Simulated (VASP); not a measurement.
# A VASP study of LaCoPO (PBE + D3(BJ) + U): structure first, properties next

Aim: relax LaCoPO with PBE + D3(BJ) + U, compute its properties on that cell and hold them against experiment. The steps: full relaxation (PBE + D3(BJ) + U), second relaxation, density, ELF and potential (PBE + D3(BJ) + U), band structure (PBE + D3(BJ) + U), density of states (PBE + D3(BJ) + U), zone-centre phonons (PBE + D3(BJ) + U), band structure (PBE + D3(BJ) + U), changed input and bands along the symmetry lines (PBE + D3(BJ) + U), changed input. The start is a computed cell from the Materials Project.

Program: VASP 6.6.1. Level of theory: PBE with D3(BJ), DFT+U (Co d 3 eV), spin-polarised from a ferromagnetic start; plane waves and PAW (La, Co, P, O). Results are calculated unless marked as measured.

**Measured values to reproduce.**

“Common effect of chemical and external pressures on the magnetic properties of RECoPO (RE = La, Pr)” (2012, arxiv:1212.5087) reports for LaCoPO, 1111-type tetragonal, by X-ray powder diffraction, Rietveld (loose powder from solid-state reaction): lattice constant c 8.365 Å at 300 K [room temperature; the bracketed digit seems to be a further digit (8.3650), not an …]; moment of Co (ordered moment per Co) 0.3 ± 0.02 μB at 5 K [estimated from powder magnetization curves in applied field; weakly itinerant …].

Most raw output is cut from this account.

## Step 1: Set-up

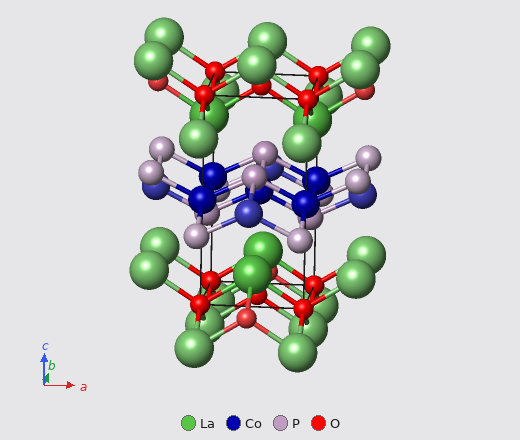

The starting structure, seen slightly off an axis (lanthanum green, cobalt blue, phosphorus pink, oxygen red). Some periodic images of atoms are drawn too.

As a file:

```cif
data_structure
_symmetry_space_group_name_H-M 'P 1'
_symmetry_Int_Tables_number 1
_cell_length_a 3.9913
_cell_length_b 3.9913
_cell_length_c 8.2649
_cell_angle_alpha 90.000
_cell_angle_beta 90.000
_cell_angle_gamma 90.000
_cell_volume 131.66
loop_
_atom_site_label
_atom_site_type_symbol
_atom_site_fract_x
_atom_site_fract_y
_atom_site_fract_z
_atom_site_occupancy
La1 La 0.00000 0.50000 0.84687 1
La2 La 0.50000 0.00000 0.15313 1
Co3 Co 0.50000 0.50000 0.50000 1
Co4 Co 0.00000 0.00000 0.50000 1
P5 P 0.50000 0.00000 0.61837 1
P6 P 0.00000 0.50000 0.38163 1
O7 O 0.00000 0.00000 0.00000 1
O8 O 0.50000 0.50000 0.00000 1
```

## Step 2: Full relaxation (PBE + D3(BJ) + U)

The start need not lie at this functional's minimum. ISIF = 3 frees volume, shape and positions, and EDIFFG sets the threshold on forces and stress at which the search stops. PBE, the usual starting point, adds the gradient of the density. A dispersion term adds the long-range attraction that semilocal functionals lack. D3 with Becke-Johnson damping keeps a finite attraction at short range. A Hubbard U penalises fractional filling of the localised shell, which semilocal functionals favour.

File INCAR:

```
SYSTEM = LaCoPO
PREC = Accurate
ENCUT = 520
EDIFF = 1E-06
NELM = 150
ISMEAR = 0
SIGMA = 0.05
LREAL = .FALSE.
ALGO = Normal
GGA = PE
IVDW = 12
NBANDS = 46
ISPIN = 2
MAGMOM = 0 0 2 2 0 0 0 0
LDAU = .TRUE.
LDAUTYPE = 2
LDAUL = -1 2 -1 -1
LDAUU = 0 3 0 0
LDAUJ = 0 0 0 0
LDAUPRINT = 1
LASPH = .TRUE.
LMAXMIX = 6
AMIX = 0.2
BMIX = 1E-04
AMIX_MAG = 0.8
BMIX_MAG = 1E-04
LORBIT = 11
LWAVE = .FALSE.
LCHARG = .FALSE.
KPAR = 4
IBRION = 2
NSW = 60
ISIF = 3
EDIFFG = -0.01
```

File POSCAR:

```
LaCoPO
1.0
    3.9912560000      0.0000000000      0.0000000000
    0.0000000000      3.9912560000      0.0000000000
    0.0000000000      0.0000000000      8.2649260000
La Co P O
2 2 2 2
Direct
    0.0000000000      0.5000000000      0.8468680000
    0.5000000000      0.0000000000      0.1531320000
    0.5000000000      0.5000000000      0.5000000000
    0.0000000000      0.0000000000      0.5000000000
    0.5000000000      0.0000000000      0.6183690000
    0.0000000000      0.5000000000      0.3816310000
    0.0000000000      0.0000000000      0.0000000000
    0.5000000000      0.5000000000      0.0000000000
```

File KPOINTS:

```
Automatic mesh
0
Gamma
5 5 3
0 0 0
```

The projector-augmented-wave data sets are La, Co, P and O (PBE family, release 64).

Command:

```bash
mpirun -np 4 vasp_std
```

It took 6.8 min on 4 MPI ranks of Intel Xeon Platinum 8559C (Emerald Rapids), shared host; peak memory 1.5 GiB; 27 min of CPU time.

The magnetic state follows from one typed start and may not be the lowest. The k-mesh is coarse for a metal. The run keeps the 16 symmetry operations of its start, so it cannot find a distortion of lower symmetry.

Step by step:

```csv
step,energy less that of the first step (eV),largest force (eV/Å),pressure (GPa),volume (Å³)
1,0.0000,0.1024,-3.74,131.66
2,-0.0006,0.7173,4.06,124.47
3,-0.0448,0.3375,-0.02,127.98
4,-0.0552,0.1062,0.01,127.31
5,-0.0568,0.0723,0.03,126.97
6,-0.0568,0.0777,0.02,126.94
7,-0.0581,0.0284,-0.01,126.90
8,-0.0583,0.0160,-0.04,126.88
9,-0.0583,0.0135,-0.03,126.88
10,-0.0583,0.0112,-0.05,126.88
11,-0.0582,0.0152,-0.05,126.89
12,-0.0583,0.0107,-0.06,126.88
13,-0.0583,0.0127,0.07,126.76
14,-0.0583,0.0038,0.04,126.83
```

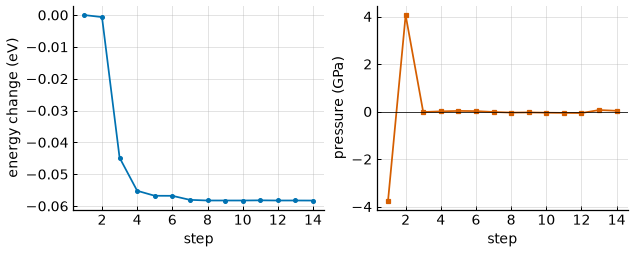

Energy and pressure along the relaxation.

```csv
"conventional cell, symmetrised",before,after,change
a (Å),3.991,3.960,-0.8 %
b (Å),3.991,3.960,-0.8 %
c (Å),8.265,8.087,-2.2 %
volume (Å³/atom),16.46,15.85,-3.7 %
```

The atoms that moved most (Å, as changes of fractional coordinates times the final cell):

```csv
atom,dx,dy,dz,length
La2,0.000,0.000,0.019,0.019
La1,0.000,0.000,-0.019,0.019
P5,0.000,0.000,0.015,0.015
P6,0.000,0.000,-0.015,0.015
```

Final coordinates:

```xyz
8
Lattice="3.9602 0.0000 0.0000 0.0000 3.9602 0.0000 0.0000 0.0000 8.0870" Properties=species:S:1:pos:R:3 pbc="T T T"
La    0.0000    1.9801    6.8300
La    1.9801    0.0000    1.2570
Co    1.9801    1.9801    4.0435
Co    0.0000    0.0000    4.0435
P     1.9801    0.0000    5.0155
P     0.0000    1.9801    3.0715
O     0.0000    0.0000    0.0000
O     1.9801    1.9801    0.0000
```

This step gave:

- electrons: 62
- bands: 46
- irreducible k-points: 12
- symmetry operations: 16
- free energy (TOTEN): -58.2047 eV
- energy at zero smearing: -58.2042 eV
- Fermi energy: 8.776 eV
- pressure: 0.03550 GPa
- moment of the cell, from the last line of the log: 1.36 μB
- metallic: yes
- SCF cycles over all ionic steps: 132

Spin moment in the PAW sphere by atom:

```csv
atom,spin moment in the PAW sphere (μB)
La1,-0.003
La2,-0.003
Co3,0.740
Co4,0.740
P5,-0.001
P6,-0.001
O7,-0.003
O8,-0.003
```

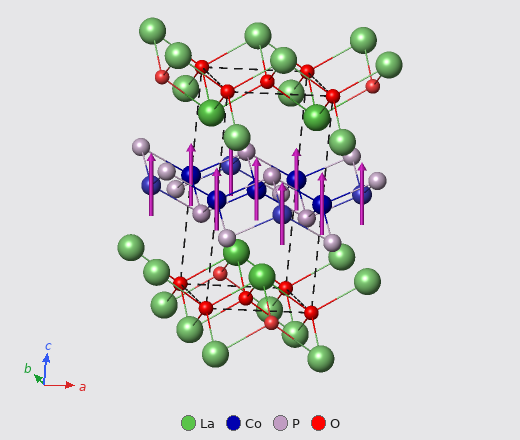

Spin moment in the PAW sphere as arrows, the longest 0.74 μB. Up and down stand for the sign. Arrows give size and sign along the axis of quantisation, drawn up and down the page. Some periodic images of atoms are drawn too.

It ends with a largest force of 0.004 eV/Å and a pressure of 0.04 GPa.

## Step 3: Second relaxation

A relaxation keeps the plane waves of the cell it began with, so it is repeated from the new cell, on a basis made for it.

INCAR is that of step 2.

File POSCAR:

```
LaCoPO
1.0
    3.9602040739      0.0000000000      0.0000000000
    0.0000000000      3.9602040739      0.0000000000
    0.0000000000      0.0000000000      8.0870311292
La Co P O
2 2 2 2
Direct
    0.0000000000      0.5000000000      0.8445631457
    0.5000000000      0.0000000000      0.1554368543
    0.5000000000      0.5000000000      0.5000000000
    0.0000000000      0.0000000000      0.5000000000
    0.5000000000      0.0000000000      0.6201900875
    0.0000000000      0.5000000000      0.3798099125
    0.0000000000      0.0000000000      0.0000000000
    0.5000000000      0.5000000000      0.0000000000
```

KPOINTS is that of step 2.

Command:

```bash
mpirun -np 4 vasp_std
```

Wall time 52 s (4 MPI ranks); peak memory 1.4 GiB; 3.4 min of CPU time.

Little changed from the start: no atom moved by 0.005 Å and no cell edge by 0.1 %.

This step gave:

- free energy (TOTEN): -58.2023 eV
- energy at zero smearing: -58.2019 eV
- pressure: 0.01352 GPa
- moment of the cell, from the last line of the log: 1.360 μB
- SCF cycles over all ionic steps: 19

It ends with a largest force of 0.004 eV/Å and a pressure of 0.01 GPa. The volume moved by under 0.01 %: the run met its threshold at the first step.

## Step 4: Density, ELF and potential (PBE + D3(BJ) + U)

A single point on the relaxed cell gives a clean self-consistent state, with density, ELF and potential written out.

INCAR: that of step 3 with these lines changed.

```diff
@@ -28,7 +28,5 @@
 LWAVE = .FALSE.
-LCHARG = .FALSE.
-KPAR = 4
-IBRION = 2
-NSW = 60
-ISIF = 3
-EDIFFG = -0.01
+LCHARG = .TRUE.
+ISIF = 2
+LELF = .TRUE.
+LVHAR = .TRUE.
```

POSCAR is that of step 3.

KPOINTS is that of step 3.

Command:

```bash
mpirun -np 4 vasp_std
```

The job ended after 46 s (4 MPI ranks; peak memory 0.77 GiB).

With spin, VASP writes an ELF for each channel.

This step gave:

```yaml
scf_cycles: 19
bands: 48
pressure: 0.003776 GPa
```

Valence electrons inside each PAW sphere by angular momentum. Sphere charges, by row:

```csv
atom,s (e),p (e),d (e),f (e),tot (e)
La1,2.022,5.684,0.7,0.249,8.655
La2,2.022,5.684,0.7,0.249,8.655
Co3,0.458,0.542,7.606,0,8.607
Co4,0.458,0.542,7.606,0,8.607
P5,1.033,1.468,0,0,2.502
P6,1.033,1.468,0,0,2.502
O7,1.573,3.478,0,0,5.05
O8,1.573,3.478,0,0,5.05
```

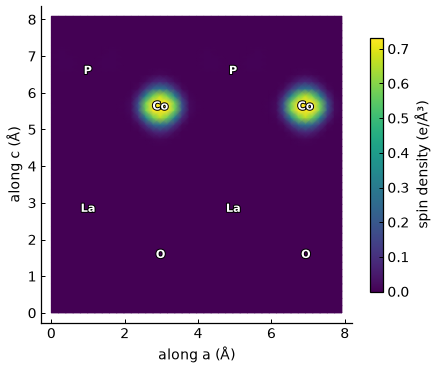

Spin density in the ac plane at fractional y = 0.000, with atoms of La and Co and P and O within 0.2 Å of it. The map starts off the cell's origin, so that atoms lie inside it.

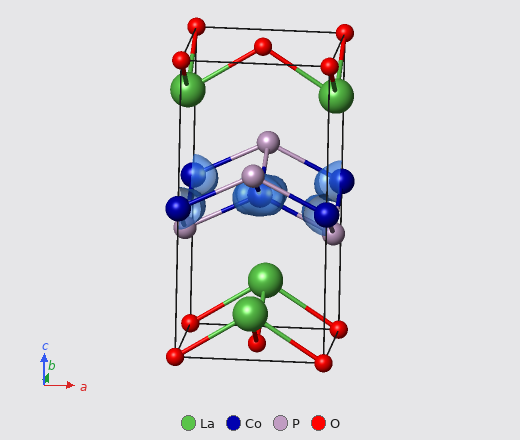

Surface of spin density = 0.18 e/Å³, which holds about 70 % of the integral of its size.

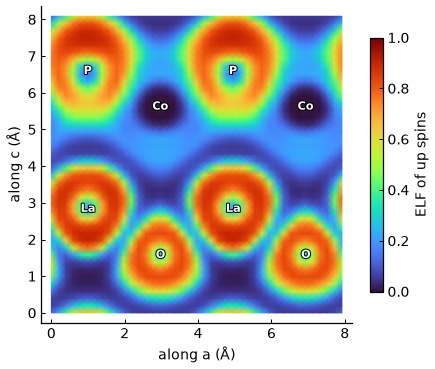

ELF of up spins in the ac plane at fractional y = 0.000, with atoms of La and Co and P and O within 0.2 Å of it. It is the smooth field of the valence electrons, not physical close to the nuclei. The map starts off the cell's origin, so that atoms lie inside it.

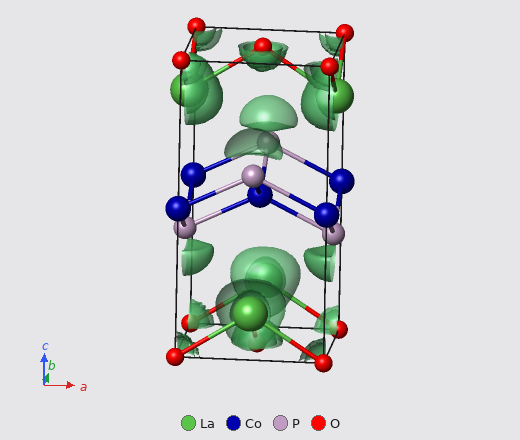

Surface of ELF of up spins = 0.82.

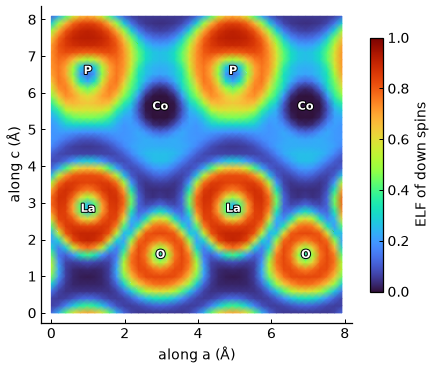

ELF of down spins in the ac plane at fractional y = 0.000, with atoms of La and Co and P and O within 0.2 Å of it. It is the smooth field of the valence electrons, not physical close to the nuclei. The map starts off the cell's origin, so that atoms lie inside it.

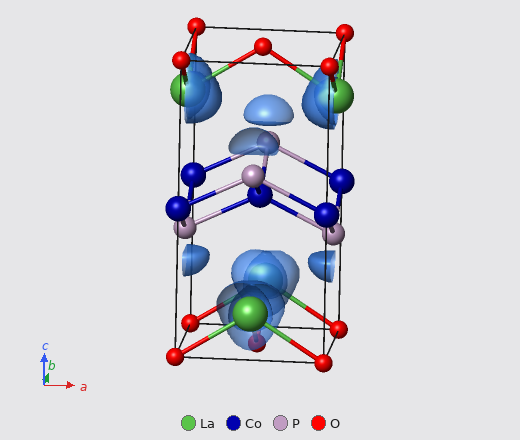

Surface of ELF of down spins = 0.84.

In this run the pressure is 0.00 GPa, small enough to go on.

## Step 5: Band structure (PBE + D3(BJ) + U)

The mesh alone shows little of the dispersion and can miss band extrema, so KPOINTS_OPT adds a path through the symmetry points after the self-consistent cycle.

INCAR: that of step 4 with these lines changed.

```diff
@@ -11,5 +11,5 @@
 IVDW = 12
-NBANDS = 46
+NBANDS = 56
 ISPIN = 2
-MAGMOM = 0 0 2 2 0 0 0 0
+MAGMOM = -0.003 -0.003 0.739 0.739 -0.001 -0.001 -0.003 -0.003
 LDAU = .TRUE.
@@ -28,5 +28,3 @@
 LWAVE = .FALSE.
-LCHARG = .TRUE.
-ISIF = 2
-LELF = .TRUE.
-LVHAR = .TRUE.
+LCHARG = .FALSE.
+KPAR = 4
```

POSCAR is that of step 4.

KPOINTS is that of step 4.

File KPOINTS_OPT:

```
Line mode
12
Line-mode
Reciprocal
  0.00000000   0.00000000   0.00000000 GAMMA
  0.00000000   0.50000000   0.00000000 X

  0.00000000   0.50000000   0.00000000 X
  0.50000000   0.50000000   0.00000000 M

  0.50000000   0.50000000   0.00000000 M
  0.00000000   0.00000000   0.00000000 GAMMA

  0.00000000   0.00000000   0.00000000 GAMMA
  0.00000000   0.00000000   0.50000000 Z

  0.00000000   0.00000000   0.50000000 Z
  0.00000000   0.50000000   0.50000000 R

  0.00000000   0.50000000   0.50000000 R
  0.50000000   0.50000000   0.50000000 A

  0.50000000   0.50000000   0.50000000 A
  0.00000000   0.00000000   0.50000000 Z

  0.00000000   0.50000000   0.00000000 X
  0.00000000   0.50000000   0.50000000 R

  0.50000000   0.50000000   0.00000000 M
  0.50000000   0.50000000   0.50000000 A
```

Command:

```bash
mpirun -np 4 vasp_std
```

It took 4.4 min on 4 MPI ranks; peak memory 1.9 GiB.

Spin-orbit coupling is off here; with elements this heavy it splits and shifts levels by tenths of an eV or more.

Numbers from this step:

```yaml
scf_cycles: 20
bands: 56
fermi_energy: 8.777 eV
pressure: 0.005557 GPa
```

Spin up. Electronic bands along the path, in eV, zero at the Fermi level; # counts the bands kept:

```csv
point,#16,#17,#18,#19,#20,#21,#22,#23
Γ,-1.92,-1.19,-1.19,-0.84,1.68,1.81,2.15,2.15
X,-2.44,-1.52,-1.52,0.42,0.42,0.84,0.84,2.56
M,-1.87,-1.73,-1.73,-1.46,-1.46,-1.24,-1.24,2.98
Γ,-1.92,-1.19,-1.19,-0.84,1.68,1.81,2.15,2.15
Z,-1.92,-1.18,-1.18,-0.59,1.39,1.64,2.01,2.01
R,-2.40,-1.55,-1.55,0.53,0.53,0.97,0.97,2.63
A,-1.86,-1.78,-1.78,-1.46,-1.46,-1.29,-1.29,3.03
Z,-1.92,-1.18,-1.18,-0.59,1.39,1.64,2.01,2.01
jump to X,-2.44,-1.52,-1.52,0.42,0.42,0.84,0.84,2.56
R,-2.40,-1.55,-1.55,0.53,0.53,0.97,0.97,2.63
jump to M,-1.87,-1.73,-1.73,-1.46,-1.46,-1.24,-1.24,2.98
A,-1.86,-1.78,-1.78,-1.46,-1.46,-1.29,-1.29,3.03
```

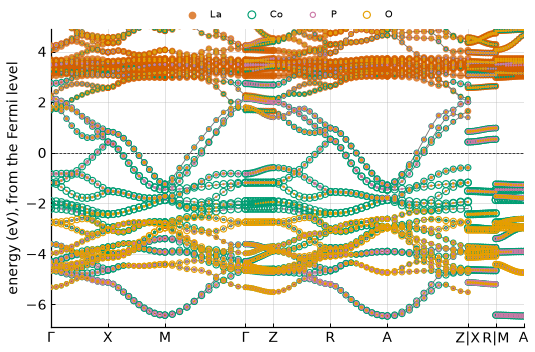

Electronic bands along the path; dots are coloured as in the legend, and their area grows with the weight.

Spin down. The electronic bands at the labelled points (eV, zero at the Fermi level; # counts the bands kept):

```csv
point,#15,#16,#17,#18,#19,#20,#21,#22
Γ,-1.31,-0.72,-0.72,-0.26,1.17,1.79,1.90,2.24
X,-1.40,-1.40,-0.97,-0.97,1.09,1.09,1.49,1.49
M,-1.44,-1.44,-1.26,-1.26,-1.10,-1.10,1.04,1.04
Γ,-1.31,-0.72,-0.72,-0.26,1.17,1.79,1.90,2.24
Z,-1.17,-0.73,-0.73,-0.11,1.17,1.40,1.62,2.27
R,-1.39,-1.39,-1.01,-1.01,1.22,1.22,1.55,1.55
A,-1.57,-1.57,-1.26,-1.26,-1.14,-1.14,1.04,1.04
Z,-1.17,-0.73,-0.73,-0.11,1.17,1.40,1.62,2.27
jump to X,-1.40,-1.40,-0.97,-0.97,1.09,1.09,1.49,1.49
R,-1.39,-1.39,-1.01,-1.01,1.22,1.22,1.55,1.55
jump to M,-1.44,-1.44,-1.26,-1.26,-1.10,-1.10,1.04,1.04
A,-1.57,-1.57,-1.26,-1.26,-1.14,-1.14,1.04,1.04
```

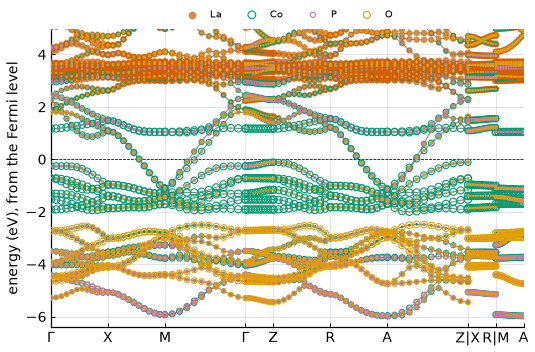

Electronic bands along the path; dots are coloured as in the legend, and their area grows with the weight.

There is no gap at this level.

## Step 6: Density of states (PBE + D3(BJ) + U)

A density of states needs more k-points than a total energy; ISMEAR = -5 takes tetrahedra, and LORBIT projects the states on the PAW spheres. The mesh is finer than in the run before.

INCAR: that of step 5 with these lines changed.

```diff
@@ -5,3 +5,3 @@
 NELM = 150
-ISMEAR = 0
+ISMEAR = -5
 SIGMA = 0.05
@@ -30 +30,2 @@
 KPAR = 4
+NEDOS = 2001
```

POSCAR is that of step 5.

File KPOINTS:

```
Automatic mesh
0
Gamma
7 7 4
0 0 0
```

Command:

```bash
mpirun -np 4 vasp_std
```

Run time: 2.4 min. Hardware: 4 MPI ranks; peak memory 2 GiB; 9.5 min of CPU time.

With tetrahedra the forces and stress of a metal are not exact derivatives of the energy.

This step gave:

```yaml
scf_cycles: 21
irreducible_k_points: 30
free_energy_toten: -58.1801 eV
fermi_energy: 8.716 eV
pressure: -0.03717 GPa
moment_of_the_cell_from_the_last_line_of_the_log: 1.387 μB
dos_at_the_fermi_level: 1.686 states/eV/cell
```

The density of states has structure finer than the step of the table below, so its rows give means over 1 eV, whole bins alone (the curve runs from -12.0 to 3.13 eV). Peaks (eV: height): total down -4.0: 7.16, -3.7: 10.0, -1.8: 10.6, -1.7: 7.67; total up -4.5: 8.31, -4.0: 8.49, -2.5: 5.54, -2.0: 6.35; Co d up -3.9: 2.66, -2.2: 4.84, -2.0: 5.26, -1.8: 3.05; Co d down -1.8: 8.51, -1.7: 6.18, -1.2: 4.65, 1.1: 4.37; O p up -4.5: 1.80, -4.0: 2.08, -3.1: 1.67, -2.5: 2.30.

States under -12.0 eV and over 3.1 eV are left out. The density of states by energy, zero at the Fermi level; means over each step; 7 of 18 lines; values in states/eV/cell:

```csv
energy (eV),total down,total up,Co d up,Co d down,O p up,O p down,P p up
-11,1.13,1.15,0.0637,0.0578,0.00144,0.00142,0.00701
-10,0.518,0.504,0.0536,0.0514,5.9e-4,6.2e-4,0.00116
-9,0,0,0,0,0,0,0
-8,0,0,0,0,0,0,0
-7,0,0,0,0,0,0,0
-6,0.387,0.774,0.214,0.0493,0.0117,0.00984,0.136
-5,1.82,2.16,0.612,0.260,0.230,0.184,0.291
-4,5.95,6.32,1.73,1.15,1.53,1.57,0.563
-3,3.55,4.08,1.23,0.516,1.36,1.36,0.160
-2,2.91,3.77,2.93,2.08,0.223,0.234,0.0747
-1,3.18,2.09,1.27,2.43,0.0387,0.0440,0.166
0,0.894,1.17,0.470,0.409,0.0248,0.0226,0.145
1,2.56,1.39,0.430,1.47,0.0307,0.0335,0.202
2,0.926,0.539,0.109,0.322,0.0118,0.0166,0.0612
```

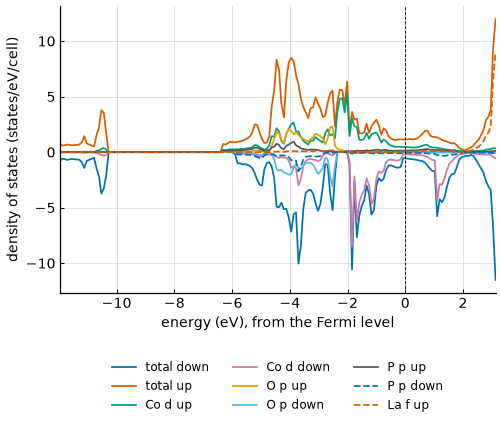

Density of states, plotted against energy. Down spins are drawn negative.

Force by atom:

```csv
atom,x (eV/Å),y (eV/Å),z (eV/Å),size
La1,0.0000,0.0000,-0.0056,0.0056
La2,0.0000,0.0000,0.0056,0.0056
Co3,0.0000,0.0000,0.0000,0.0000
Co4,0.0000,0.0000,0.0000,0.0000
P5,0.0000,0.0000,0.0795,0.0795
P6,0.0000,0.0000,-0.0795,0.0795
O7,0.0000,0.0000,0.0000,0.0000
O8,0.0000,0.0000,0.0000,0.0000
```

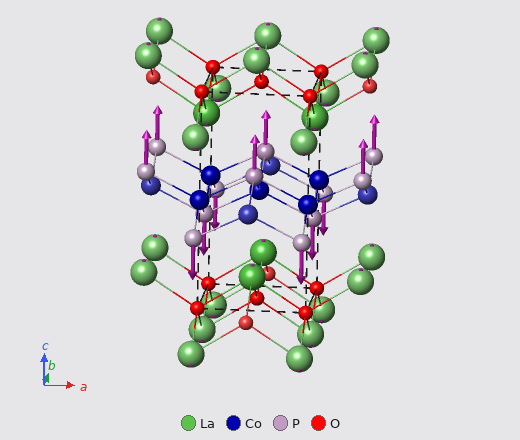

Force as arrows, the longest 0.0795 eV/Å. Some periodic images of atoms are drawn too.

The finer mesh and the other smearing move the Fermi level by -0.06 eV from the 5×5×3 run, one measure of the sampling error in the zero of the bands above. Of the states within 0.3 eV of the Fermi level, the largest shares in the PAW spheres are Co d 41 %, P p 11 % and Co p 6 %. The rest lies in smaller channels or between the spheres.

(Part 1 of 2 ends here.)

[Lines on the potential files, build, host, timing and source positions are cut from VASP's logs without a mark.]

[Logs are printed without paths, hosts, clocks, repeated set-up lines and the standing remarks that a program may print on its own settings, such as how far it seeks lower states.]

[Hosts, paths, dates, database ids (printed as entryN), source tags and the programs' standing remarks are cut or masked in the printed files.]

[A measured line is paired with the nearest computed mode of its activity, which favours agreement.]

[In band tables of VASP the shares of atoms and orbitals are scaled to a sum of 1 inside the atoms' spheres.]
